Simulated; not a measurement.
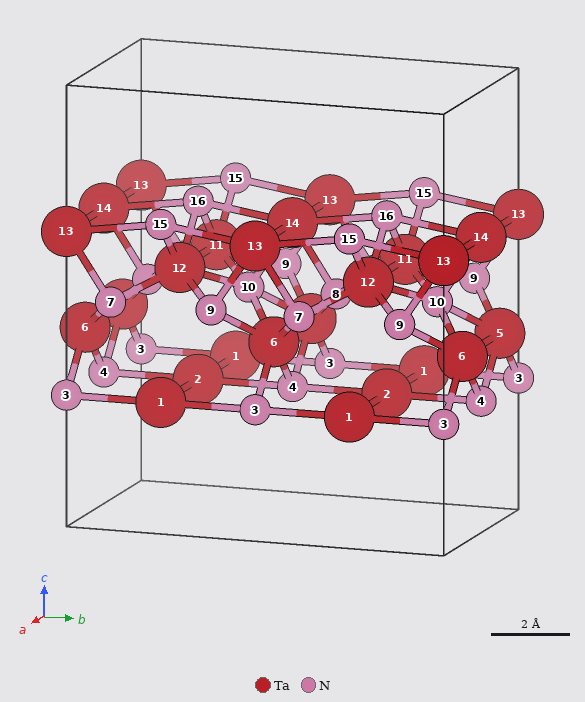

*The structure (ball-and-stick view of the 1 × 2 repeat of the cell, with the vacuum cut short, seen slightly off an axis; atoms are numbered from 1 in the order of the input). An atom can appear more than once, as a periodic image.*

**TaN: single-point calculation (part 1 of 3)**

TaN (slab, 16 atoms in the cell), computed with DFT PBE, scalar-relativistic, plane waves, PAW, spin-polarised.

The structure derives from an entry of the Crystallography Open Database. It belongs to a series of runs on one base structure; here: the slab alone at its places under the adsorbate. Figures and captions count atoms from 1; the log counts them from 0 in places.

Input
```yaml
crystal:
  lattice:
    - [5.816, 0.0, 0.0]
    - [0.0, 5.18499926, 0.0]
    - [0.0, 0.0, 24.4503409826]
  atoms:
    - { symbol: Ta, position: [0.0, 0.5, 0.368093026], spin: -0.57 }
    - { symbol: Ta, position: [0.5, 0.5, 0.368093026], spin: -0.6 }
    - { symbol: "N", position: [0.0, 0.0, 0.368093026] }
    - { symbol: "N", position: [0.5, 0.0, 0.368093026] }
    - { symbol: Ta, position: [0.25, 0.0, 0.4293101816] }
    - { symbol: Ta, position: [0.75, 0.0, 0.4293101816] }
    - { symbol: "N", position: [0.0, 0.23342183, 0.4728339862] }
    - { symbol: "N", position: [0.5, 0.231529415, 0.4724803687] }
    - { symbol: "N", position: [0.0, 0.76657817, 0.4728339862] }
    - { symbol: "N", position: [0.5, 0.768470585, 0.4724803687] }
    - { symbol: Ta, position: [0.2542076839, 0.5, 0.5018901241] }
    - { symbol: Ta, position: [0.7457923161, 0.5, 0.5018901241] }
    - { symbol: Ta, position: [0.0, 0.0, 0.5459082794] }
    - { symbol: Ta, position: [0.5, 0.0, 0.5461173473] }
    - { symbol: "N", position: [0.0, 0.5, 0.5615324015] }
    - { symbol: "N", position: [0.5, 0.5, 0.5615165692] }
basis:
  ecutwfc: 420.0
  fft_grid_basis: typed
kpoints:
  mp_grid: { grid: [5, 5, 1] }
hamiltonian:
  xc: pbe
  pseudopotentials: { kind: paw }
scf:
  occupations: { method: gaussian, width: 0.05 }
output:
  forces: true
  eigenvalues: true
  populations: true
  write_density: true
  volumetric_format: npy
efield:
  axis: 3
  dipole_correction: true
  ramp_width: 0.04
magnetization:
  spin_polarized: true
```

Machine: 4 threads of Arm Neoverse V2, 24 GiB of memory available, shared host.

Launch command:
```bash
dft run input.yaml --threads 4 --pin off --max-ram 8847MiB --backend cpu --events-out ev --progress --plain --runs-dir out
```

The program's output
```
Engine: dft, aarch64-unknown-linux-gnu
Pseudopotentials: kind: paw
Pseudopotential: Ta, paw, valence charge 13, recommended cutoff 420 eV (normal), Ta.paw
Pseudopotential: N, paw, valence charge 5, recommended cutoff 420 eV (normal), N.paw
Functional definition: PBE
  parameter kappa = 0.804
  parameter beta = 0.06672455060314922
  exchange = pbe_x(kappa = kappa, mu = beta*pi^2/3)
  correlation = pbe_c(beta = beta)
Crystal: 16 atoms, lattice volume = 737.323 Å³
Basis set: ecut = 420 eV, 14403 PW (Γ), exchange–correlation on 80×72×360 points (8 copies of the dense FFT grid, shifted against one another)
Bands: 89, of which v1, the nominal top of the filled ones, is band 72 counted from 1 (71 counted from 0)
Symmetry: 4 space group operations
k-points: 9 of 25
Non-local potential: Ta, projectors of the file, l = 0: 3, l = 1: 2, l = 2: 2, l = 3: 1
Non-local potential: N, projectors of the file, l = 0: 2, l = 1: 2, l = 2: 1
PAW form: soft (Blöchl's): semilocal exchange-correlation on the pseudo side does not see the compensation charge
PAW one-centre angular grid: Ta, 590 points (default); XC on 64 Gauss nodes
PAW one-centre angular grid: N, 110 points (default); XC on 64 Gauss nodes
Initial density: superposition of atomic densities (neutral atoms: chi_scale 0, normalization atom)
Starting moments: Σ|m| = 1.17 μB on 2 of 16 sites
Initial wavefunctions: pseudopotential atomic-orbital guess
Functional: x = pbe(κ = 0.804, μ = 0.2195149727645171), c = pbe(β = 0.06672455060314922)
```

The PBE single point behind this (16 atoms in its input) took 2.1 min of wall time on 4 threads of Arm Neoverse V2. The machine was shared with other jobs. The program was a development build.
